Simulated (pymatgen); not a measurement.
# NiGe seen with X-rays and with neutrons

NiGe (space group Pnma, No. 62), with a = 5.381 Å, b = 3.428 Å and c = 5.811 Å. Both patterns were computed from this one structure by kinematic theory, for X-rays of 1 Å and neutrons of 2.0775 Å (nuclear scattering alone). The axis d doesn’t depend on the wavelength, so lines of the same planes stand at the same place.

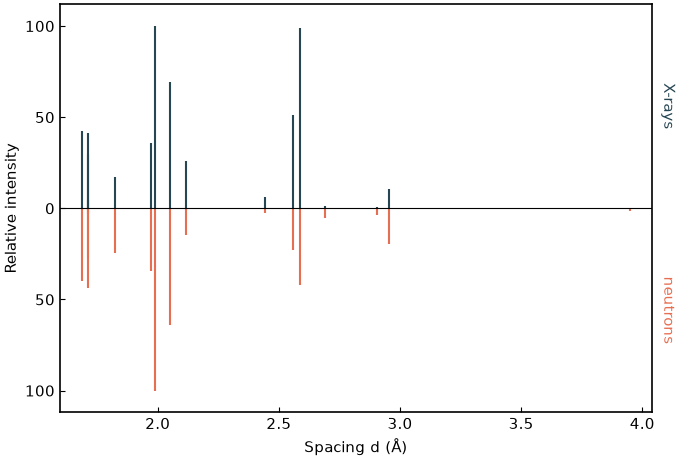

(211), at d = 1.989 Å, is the strongest line with both in the range shown. (111) goes from 99 % with X-rays to 42 % with neutrons. X-rays scatter from electrons, so Ge with 32 of them outweighs Ni with 28, and the atoms' scattering falls off towards small d. Neutrons scatter from nuclei, without such a fall-off, and with scattering lengths that have nothing to do with the number of electrons: 8.2 fm for Ge and 10.3 fm for Ni. Both patterns are scaled to their strongest line in the range shown; lines under about 1 % are missing.

Measured cost of the runs behind these results (pymatgen, NiGe), all on 1 thread of Arm Neoverse V2, shared host:

| run | wall time |
| --- | --- |
| X-ray powder pattern | 1.4 s |
| neutron powder pattern | 1.6 s |
